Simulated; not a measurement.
# Hyperfine shifts in LiMnPO4 from spin-polarised DFT

Wanted: contact shifts and dipolar anisotropies of 7Li, 31P and 17O in paramagnetic LiMnPO4 at 298 K.

Method: DFT, PBEsol+U, plane-wave PAW, default files (PAW set soft_2), collinear spin, scalar-relativistic.

### 1. The starting structure

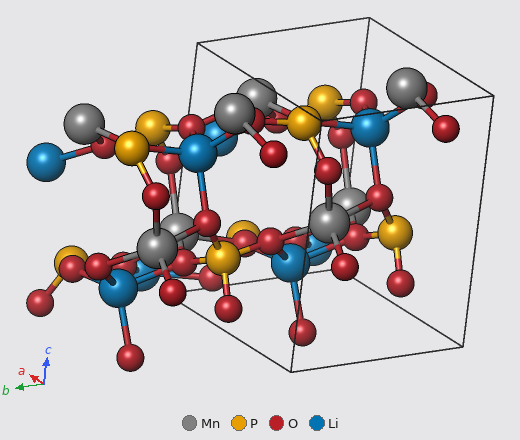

The starting structure, seen from a free direction (manganese grey, phosphorus orange, oxygen red, lithium blue). 1×2×1 cells are drawn.

The cell is a computed entry of the Materials Project; it need not be the form that is stable at ambient conditions. The atoms were relaxed beforehand at this level of theory at fixed cell, with all moments parallel.

### 2. The ferromagnetic state

With all Mn moments parallel, the spin density at each nucleus is that of the fully magnetised paramagnet. A Hubbard U holds the open shell closer to the ion than the plain functional does, which changes how much spin reaches the ligands.

Input file input.yaml:

```yaml
crystal:
  lattice:
    - [8.8184327317, 0.0, 0.0]
    - [0.0, 5.246141, 0.0]
    - [-2.7504096661, 0.0, 8.0421389546]
  atoms:
    - { symbol: Mn, position: [0.7373523652, 0.8177053311, 0.8417623834], spin: 5.0 }
    - { symbol: Mn, position: [0.2517781289, 0.6799964998, 0.4842948424], spin: 5.0 }
    - { symbol: Mn, position: [0.7373523652, 0.1822946689, 0.3417623834], spin: 5.0 }
    - { symbol: Mn, position: [0.2517781289, 0.3200035002, 0.9842948424], spin: 5.0 }
    - { symbol: P, position: [0.369897102, 0.8094028689, 0.8580425836] }
    - { symbol: P, position: [0.8638133565, 0.3085932083, 0.7355877593] }
    - { symbol: P, position: [0.369897102, 0.1905971311, 0.3580425836] }
    - { symbol: P, position: [0.8638133565, 0.6914067917, 0.2355877593] }
    - { symbol: O, position: [0.0103440034, 0.2517218362, 0.8906862107] }
    - { symbol: O, position: [0.3973971107, 0.0999920221, 0.8879873567] }
    - { symbol: O, position: [0.5104381662, 0.689465635, 0.8096362967] }
    - { symbol: O, position: [0.2153129921, 0.7555842922, 0.7106768068] }
    - { symbol: O, position: [0.7136561718, 0.1993135101, 0.7710094521] }
    - { symbol: O, position: [0.8432397118, 0.5994854977, 0.7028101314] }
    - { symbol: O, position: [0.3554224791, 0.3218052439, 0.5158855403] }
    - { symbol: O, position: [0.0103440034, 0.7482781638, 0.3906862107] }
    - { symbol: O, position: [0.3973971107, 0.9000079779, 0.3879873567] }
    - { symbol: O, position: [0.8865214328, 0.1691324144, 0.5840819151] }
    - { symbol: O, position: [0.5104381662, 0.310534365, 0.3096362967] }
    - { symbol: O, position: [0.2153129921, 0.2444157078, 0.2106768068] }
    - { symbol: O, position: [0.7136561718, 0.8006864899, 0.2710094521] }
    - { symbol: O, position: [0.8432397118, 0.4005145023, 0.2028101314] }
    - { symbol: O, position: [0.3554224791, 0.6781947561, 0.0158855403] }
    - { symbol: O, position: [0.8865214328, 0.8308675856, 0.0840819151] }
    - { symbol: Li, position: [0.498982644, 0.313917647, 0.748727382] }
    - { symbol: Li, position: [0.9846433354, 0.8198185443, 0.6126113394] }
    - { symbol: Li, position: [0.498982644, 0.686082353, 0.248727382] }
    - { symbol: Li, position: [0.9846433354, 0.1801814557, 0.1126113394] }
magnetization:
  spin_polarized: true
kpoints:
  mp_grid: { grid: [3, 5, 3] }
scf:
  lower_state_search: "off"
  occupations: { method: fermi_dirac, width: 0.02 }
hamiltonian:
  xc: pbesol
  hubbard: [{ species: Mn, l: d, u_eff: 3.9 }]
output:
  efg:
    contact_densities: true
    quadrupole_moments_barn: { Mn: 0.33, O: -0.02558, Li: -0.0401 }
  forces: false
  write_density: true
  write_potential: true
  elf: true
  volumetric_format: npy
```

Run with:

```bash
dft run input.yaml --threads 4 --pin off --max-ram 16384MiB --backend cpu --events-out ev --progress --plain --runs-dir out
```

Numbers of over 12 decimals in the logs are rounded to 6 here.

Output:

```text
[a pick of lines, long numbers rounded; other set-up, energy and force rows are left out]
Functional definition: PBEsol
Crystal: 28 atoms, lattice volume = 372.051 Å³
Basis set: ecut = 420 eV, 7279 PW (Γ)
Symmetry: 2 space group operations
Magnetic group: BNS 7.24 (UNI 31), of the structure as read, at distance tolerance 7.2e-5 Å
k-points: 15 of 45 (time reversal used)
Functional: x = pbesol(κ = 0.804, μ = 0.123457), c = pbesol(β = 0.046)
SCF iter   1: F=—  HF=-28264.593718 eV  |F-HF|=—  |Δ(HF+E_count)|=         —  Δρ=1.44e-1 (↑7.94e-2 ↓1.44e-1)  dr2=2.01e2  dr2_m=5.62e0  M=18.940 μB ∫|m|=18.940 μB  β_m=0.30  ethr=3.10e-3  ⟨swp⟩=6.8  Hψ=17450  notcnv=0  defer=154
preconditioner: auto → Kerker (q_TF=auto, 2.435 Å⁻¹)  [metal: Δε(μ)=0.020 eV  Ē_g=14.030 eV  σ=0.020 eV  W_gap=0.24  n_scr=82 (ndim 8)  ℏωp=23.4 eV  f_vac=0.056  D(μ)=24.94/eV (n_scr^D=266)]
SCF iter   2: F=—  HF=-28241.915527 eV  |F-HF|=—  |Δ(HF+E_count)|=    2.27e1  Δρ=3.31e-2 (↑3.31e-2 ↓3.18e-2)  dr2=1.97e1  dr2_m=1.44e-1  M=20.000 μB ∫|m|=20.004 μB  β_m=0.30  ethr=3.10e-3  ⟨swp⟩=3.6  Hψ=9161  notcnv=0  defer=754
preconditioner: auto → Resta (q_TF=auto, 2.435 Å⁻¹)  ε∞=3.6  [insulator: Δε(μ)=3.789 eV  Ē_g=14.544 eV  σ=0.020 eV  W_gap=1.00  n_scr=82 (ndim 8)  ℏωp=23.4 eV  f_vac=0.055  D(μ)=0.00/eV (n_scr^D=0)  ε∞_Penn≈3.6]
SCF iter   3: F=—  HF=-28237.873866 eV  |F-HF|=—  |Δ(HF+E_count)|=    4.04e0  Δρ=1.94e-2 (↑1.94e-2 ↓1.79e-2)  dr2=6.73e0  dr2_m=7.31e-2  M=20.000 μB ∫|m|=20.007 μB  β_m=0.30  ethr=3.10e-3  ⟨swp⟩=2.9  Hψ=6754  notcnv=0  defer=753
SCF iter   4: F=—  HF=-28236.852646 eV  |F-HF|=—  |Δ(HF+E_count)|=    1.02e0  Δρ=1.37e-2 (↑1.37e-2 ↓1.31e-2)  dr2=2.98e0  dr2_m=3.97e-2  M=20.000 μB ∫|m|=20.012 μB  β_m=0.61  ethr=3.10e-3  ⟨swp⟩=2.4  Hψ=4830  notcnv=0  defer=752
SCF iter   5: F=—  HF=-28236.502937 eV  |F-HF|=—  |Δ(HF+E_count)|=   3.50e-1  Δρ=3.09e-3 (↑2.60e-3 ↓3.09e-3)  dr2=1.68e-1  dr2_m=3.55e-3  M=20.000 μB ∫|m|=20.034 μB  β_m=0.69  ethr=1.58e-3  ⟨swp⟩=3.8  Hψ=6338  notcnv=0  defer=745
SCF iter   6: F=—  HF=-28236.559484 eV  |F-HF|=—  |Δ(HF+E_count)|=   5.65e-2  Δρ=2.30e-3 (↑2.30e-3 ↓1.15e-3)  dr2=3.67e-2  dr2_m=1.90e-3  M=20.000 μB ∫|m|=20.045 μB  β_m=0.76  ethr=8.92e-5  ⟨swp⟩=3.9  Hψ=7402  notcnv=0  defer=743
SCF iter   7: F=—  HF=-28236.575248 eV  |F-HF|=—  |Δ(HF+E_count)|=   1.58e-2  Δρ=6.09e-4 (↑6.09e-4 ↓3.28e-4)  dr2=3.15e-3  dr2_m=2.25e-4  M=20.000 μB ∫|m|=20.047 μB  β_m=0.86  ethr=1.95e-5  ⟨swp⟩=4.0  Hψ=6878  notcnv=0  defer=742
SCF iter   8: F=—  HF=-28236.579641 eV  |F-HF|=—  |Δ(HF+E_count)|=   4.39e-3  Δρ=2.47e-4 (↑2.45e-4 ↓2.47e-4)  dr2=1.01e-3  dr2_m=6.04e-6  M=20.000 μB ∫|m|=20.047 μB  β_m=0.87  ethr=1.68e-6  ⟨swp⟩=2.7  Hψ=6241  notcnv=0  defer=741
SCF iter   9: F=—  HF=-28236.580706 eV  |F-HF|=—  |Δ(HF+E_count)|=   1.06e-3  Δρ=1.87e-4 (↑1.49e-4 ↓1.87e-4)  dr2=3.29e-4  dr2_m=3.69e-6  M=20.000 μB ∫|m|=20.047 μB  β_m=0.75  ethr=5.40e-7  ⟨swp⟩=2.3  Hψ=5931  notcnv=0  defer=741
SCF iter  10: F=—  HF=-28236.580751 eV  |F-HF|=—  |Δ(HF+E_count)|=   4.43e-5  Δρ=5.52e-5 (↑5.52e-5 ↓3.79e-5)  dr2=1.53e-5  dr2_m=4.51e-6  M=20.000 μB ∫|m|=20.047 μB  β_m=0.88  ethr=1.75e-7  ⟨swp⟩=2.7  Hψ=5769  notcnv=0  defer=738
SCF iter  11: F=—  HF=-28236.580702 eV  |F-HF|=—  |Δ(HF+E_count)|=   4.83e-5  Δρ=3.26e-5 (↑3.26e-5 ↓2.68e-5)  dr2=9.62e-6  dr2_m=1.47e-7  M=20.000 μB ∫|m|=20.047 μB  β_m=0.72  ethr=8.16e-9  ⟨swp⟩=3.0  Hψ=6384  notcnv=0  defer=738
SCF iter  12: F=—  HF=-28236.580702 eV  |F-HF|=—  |Δ(HF+E_count)|=   1.34e-7  Δρ=6.76e-6 (↑6.76e-6 ↓5.46e-6)  dr2=4.75e-7  dr2_m=5.30e-8  M=20.000 μB ∫|m|=20.047 μB  β_m=0.86  ethr=5.11e-9  ⟨swp⟩=2.1  Hψ=5570  notcnv=0  defer=738
SCF iter  13: F=-28236.580704 eV  HF=-28236.580704 eV  |F-HF|=6.06e-8  |Δ(HF+E_count)|=   1.20e-6  Δρ=2.76e-6 (↑2.76e-6 ↓2.12e-6)  dr2=6.49e-8  dr2_m=5.07e-9  M=20.000 μB ∫|m|=20.047 μB  ethr=5.32e-11  ⟨swp⟩=15.4  Hψ=21616  notcnv=0
SCF 1 converged in 13 iterations: F = -28236.580704 eV  dr2 = 6.49e-8
SCF converged after 13 iterations
Magnetization: 20.0000 μB (104.0000 up, 84.0000 down)
Absolute magnetization: 20.0499 μB (∫|ρ↑−ρ↓|, with the PAW one-centre terms)
Per-site moments (μB) at R_I (Å): [(4.069935, 0.843122), (4.082473, 0.845169), (4.069935, 0.843122), (4.082473, 0.845169), (0.00685988, 0.639144), (0.00741818, 0.638252), (0.00685988, 0.639144), (0.00741818, 0.638252), (0.021403, 0.638252), (0.016782, 0.640061), (0.023894, 0.643179), (0.025334, 0.639280), (0.021850, 0.643116), (0.018505, 0.639931), (0.019639, 0.639144), (0.021403, 0.638252), (0.016782, 0.640061), (0.021186, 0.639107), (0.023894, 0.643179), (0.025334, 0.639280), (0.021850, 0.643116), (0.018505, 0.639931), (0.019639, 0.639144), (0.021186, 0.639107), (0.000723442, 0.798704), (0.000488534, 0.809250), (0.000723442, 0.798704), (0.000488534, 0.809250)]
Free energy (F): -28236.580704 eV
Fermi energy:    5.512386 eV
--- PAW observables at the nuclei: V_zz in 10²¹ V/m², potentials from the cell's mean, atoms counted from 1 ---
  atom   1  Mn V_zz =    +1.472196   η = 0.3714   by run symmetry: allowed   C_q = +11.7472 MHz
            electrostatic potential = -3024.111141 V   contact ρ = 87575.487852 e/Å³   contact ρ_s (e/Å³): all electrons -4.344404, valence +5.521931
[...]
electrostatic potential = -618.793763 V   contact ρ = 2142.311908 e/Å³   contact ρ_s (e/Å³): all electrons +0.229365, valence +0.259768
  atom  11  O  V_zz =    +8.851267   η = 0.3333   by run symmetry: allowed   C_q = -5.4747 MHz
            electrostatic potential = -618.771978 V   contact ρ = 2142.072016 e/Å³   contact ρ_s (e/Å³): all electrons +0.286807, valence +0.330519
  atom  12  O  V_zz =    +8.044077   η = 0.3393   by run symmetry: allowed   C_q = -4.9754 MHz
            electrostatic potential = -619.003735 V   contact ρ = 2142.427324 e/Å³   contact ρ_s (e/Å³): all electrons +0.322862, valence +0.368668
  atom  13  O  V_zz =    +8.438353   η = 0.5354   by run symmetry: allowed   C_q = -5.2193 MHz
            electrostatic potential = -618.902946 V   contact ρ = 2142.260445 e/Å³   contact ρ_s (e/Å³): all electrons +0.262061, valence +0.302425
  atom  14  O  V_zz =    +8.718527   η = 0.4683   by run symmetry: allowed   C_q = -5.3926 MHz
            electrostatic potential = -618.846742 V   contact ρ = 2142.274659 e/Å³   contact ρ_s (e/Å³): all electrons +0.218146, valence +0.252871
  atom  15  O  V_zz =    +8.478505   η = 0.4549   by run symmetry: allowed   C_q = -5.2441 MHz
            electrostatic potential = -618.907509 V   contact ρ = 2142.328168 e/Å³   contact ρ_s (e/Å³): all electrons +0.241595, valence +0.278033
  atom  16  O  V_zz =    +8.948473   η = 0.2514   by run symmetry: allowed   C_q = -5.5348 MHz
            electrostatic potential = -618.982684 V   contact ρ = 2141.976510 e/Å³   contact ρ_s (e/Å³): all electrons +0.319499, valence +0.356091
  atom  17  O  V_zz =    +8.719217   η = 0.4870   by run symmetry: allowed   C_q = -5.3930 MHz
            electrostatic potential = -618.793763 V   contact ρ = 2142.311908 e/Å³   contact ρ_s (e/Å³): all electrons +0.229365, valence +0.259768
  atom  18  O  V_zz =    +8.743675   η = 0.3672   by run symmetry: allowed   C_q = -5.4082 MHz
            electrostatic potential = -618.930830 V   contact ρ = 2142.192662 e/Å³   contact ρ_s (e/Å³): all electrons +0.275758, valence +0.313946
  atom  19  O  V_zz =    +8.851267   η = 0.3333   by run symmetry: allowed   C_q = -5.4747 MHz
            electrostatic potential = -618.771978 V   contact ρ = 2142.072016 e/Å³   contact ρ_s (e/Å³): all electrons +0.286807, valence +0.330519
  atom  20  O  V_zz =    +8.044077   η = 0.3393   by run symmetry: allowed   C_q = -4.9754 MHz
            electrostatic potential = -619.003735 V   contact ρ = 2142.427324 e/Å³   contact ρ_s (e/Å³): all electrons +0.322862, valence +0.368668
  atom  21  O  V_zz =    +8.438353   η = 0.5354   by run symmetry: allowed   C_q = -5.2193 MHz
            electrostatic potential = -618.902946 V   contact ρ = 2142.260445 e/Å³   contact ρ_s (e/Å³): all electrons +0.262061, valence +0.302425
  atom  22  O  V_zz =    +8.718527   η = 0.4683   by run symmetry: allowed   C_q = -5.3926 MHz
            electrostatic potential = -618.846742 V   contact ρ = 2142.274659 e/Å³   contact ρ_s (e/Å³): all electrons +0.218146, valence +0.252871
  atom  23  O  V_zz =    +8.478505   η = 0.4549   by run symmetry: allowed   C_q = -5.2441 MHz
            electrostatic potential = -618.907509 V   contact ρ = 2142.328168 e/Å³   contact ρ_s (e/Å³): all electrons +0.241595, valence +0.278033
  atom  24  O  V_zz =    +8.743675   η = 0.3672   by run symmetry: allowed   C_q = -5.4082 MHz
            electrostatic potential = -618.930830 V   contact ρ = 2142.192662 e/Å³   contact ρ_s (e/Å³): all electrons +0.275758, valence +0.313946
  atom  25  Li V_zz =    +0.052929   η = 0.4316   by run symmetry: allowed   C_q = -0.0513 MHz
            electrostatic potential = -167.415752 V   contact ρ = 92.989098 e/Å³   contact ρ_s (e/Å³): all electrons +0.002987, valence +0.003011
  atom  26  Li V_zz =    +0.077706   η = 0.1899   by run symmetry: allowed   C_q = -0.0753 MHz
            electrostatic potential = -167.404010 V   contact ρ = 92.972569 e/Å³   contact ρ_s (e/Å³): all electrons +0.005804, valence +0.005706
  atom  27  Li V_zz =    +0.052929   η = 0.4316   by run symmetry: allowed   C_q = -0.0513 MHz
            electrostatic potential = -167.415752 V   contact ρ = 92.989098 e/Å³   contact ρ_s (e/Å³): all electrons +0.002987, valence +0.003011
  atom  28  Li V_zz =    +0.077706   η = 0.1899   by run symmetry: allowed   C_q = -0.0753 MHz
            electrostatic potential = -167.404010 V   contact ρ = 92.972569 e/Å³   contact ρ_s (e/Å³): all electrons +0.005804, valence +0.005706
--- Band table (eV; the first three rows and the last of 30) ---
  k-point 0 ↑: bands = ["-75.9558", "-75.9558", "-75.9352", "-75.9352", "-44.8994", "-44.8993", "-44.8484", "-44.8484", "-44.8254", "-44.8254", "-44.8088", "-44.8088", "-44.7983", "-44.7982", "-44.7891", "-44.7891", "-38.6395", "-38.6394", "-38.6348", "-38.6348", "-16.8191", "-16.7313", "-16.7220", "-16.6858", "-14.3763", "-14.2991", "-14.2908", "-14.2688", "-14.2600", "-14.2406", "-14.2376", "-14.2049", "-14.1763",  [...]
  k-point 1 ↑: bands = ["-75.9558", "-75.9558", "-75.9352", "-75.9352", "-44.8994", "-44.8993", "-44.8484", "-44.8484", "-44.8254", "-44.8254", "-44.8088", "-44.8088", "-44.7983", "-44.7982", "-44.7891", "-44.7891", "-38.6394", "-38.6394", "-38.6348", "-38.6348", "-16.7963", "-16.7516", "-16.7149", "-16.6976", "-14.3557", "-14.3167", "-14.2780", "-14.2654", "-14.2496", "-14.2438", "-14.2328", "-14.2049", "-14.1854",  [...]
  k-point 2 ↑: bands = ["-75.9558", "-75.9558", "-75.9352", "-75.9352", "-44.8994", "-44.8993", "-44.8484", "-44.8484", "-44.8254", "-44.8254", "-44.8089", "-44.8088", "-44.7983", "-44.7982", "-44.7891", "-44.7891", "-38.6395", "-38.6394", "-38.6348", "-38.6348", "-16.8014", "-16.7292", "-16.7101", "-16.6816", "-14.3719", "-14.3134", "-14.2978", "-14.2725", "-14.2674", "-14.2595", "-14.2432", "-14.2102", "-14.1854",  [...]
  k-point 14 ↓: bands = ["-70.9838", "-70.9838", "-70.9722", "-70.9722", "-40.0244", "-40.0244", "-39.9778", "-39.9777", "-39.9385", "-39.9385", "-39.9334", "-39.9333", "-39.9212", "-39.9212", "-39.8990", "-39.8990", "-38.6383", "-38.6382", "-38.6337", "-38.6336", "-16.6836", "-16.6668", "-16.6111", "-16.6049", "-14.2904", "-14.2765", "-14.2423", "-14.2362", "-14.1948", "-14.1756", "-14.1337", "-14.1262", "-14.1070", [...]
Occupation matrices written to <dir>
```

Wall time 46 s (4 threads of Intel Xeon Platinum 8488C (Sapphire Rapids), shared host); peak memory 2.2 GiB.

The cell holds 20.00 μB on 4 Mn, so S = 2.50. The contact field is B = (2μ₀/3) μB ρ_s, 7.769 T for 1 e/Å³, and A_iso = γB/(2πS) sums over all ions. The valence part leaves out the polarisation of the shells that the files keep in the core (H has none; for Li and Na most or all inner electrons count as valence):

| site | atom | atoms in cell | links to Mn | field (T) | valence part (T) | A_iso (MHz) |
| --- | --- | --- | --- | --- | --- | --- |
| Li(1) | 25 | 2 | 4 Mn through links of 105 to 111° (4) | 0.0232 | 0.0234 | 0.154 |
| Li(2) | 26 | 2 | 3 Mn through links of 95° (2) and 105 to 110° (2) | 0.0451 | 0.0443 | 0.299 |
| P(1) | 5 | 2 | 4 Mn through links of 115 to 122° (3) and 131° (1) | 2.97 | 2.92 | 20.5 |
| P(2) | 6 | 2 | 4 Mn through links of 113 to 119° (2), 127° (1) and 141° (1) | 3.45 | 3.39 | 23.8 |
| O(1) | 9 | 2 | bonded to 1 Mn at 2.05 Å | 2.48 | 2.77 | -5.73 |
| O(2) | 10 | 2 | bonded to 1 Mn at 2.08 Å | 1.78 | 2.02 | -4.12 |
| O(3) | 11 | 2 | bonded to 1 Mn at 2.04 Å | 2.23 | 2.57 | -5.15 |
| O(4) | 12 | 2 | bonded to 1 Mn at 2.09 Å | 2.51 | 2.86 | -5.79 |
| O(5) | 13 | 2 | bonded to 1 Mn at 2.08 Å | 2.04 | 2.35 | -4.70 |
| O(6) | 14 | 2 | bonded to 1 Mn at 2.07 Å | 1.69 | 1.96 | -3.91 |
| O(7) | 15 | 2 | bonded to 1 Mn at 2.07 Å | 1.88 | 2.16 | -4.34 |
| O(8) | 18 | 2 | bonded to 1 Mn at 2.06 Å | 2.14 | 2.44 | -4.95 |

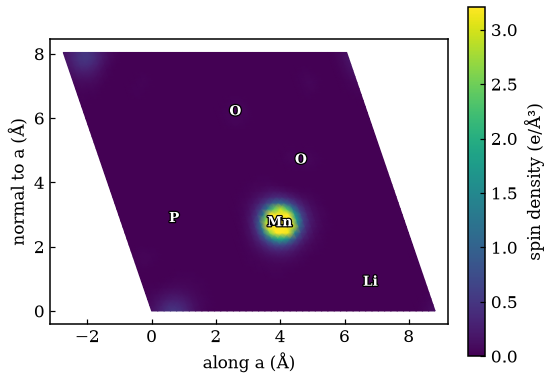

Spin density in the ac plane at fractional y = 0.169, with atoms of Mn and P and O and Li within 0.2 Å of it. The map starts off the cell's origin, so that atoms lie inside it.

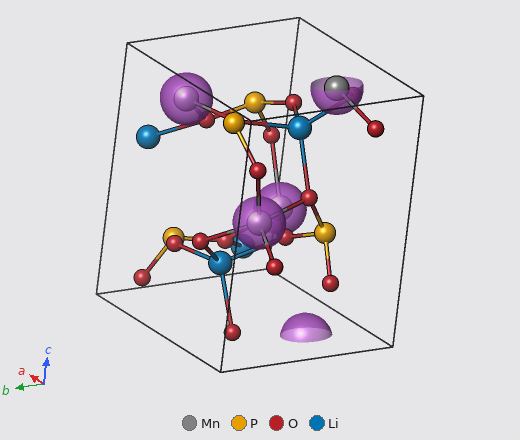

Surface of spin density = 0.58 e/Å³, which holds about 70 % of the integral of its size.

(Continued in part 2 of 2.)

[Logs are printed without paths, hosts, clocks, repeated set-up lines and the standing remarks that a program may print on its own settings, such as how far it seeks lower states.]

[Hosts, paths, dates, database ids (printed as entryN), source tags and the programs' standing remarks are cut or masked in the printed files.]
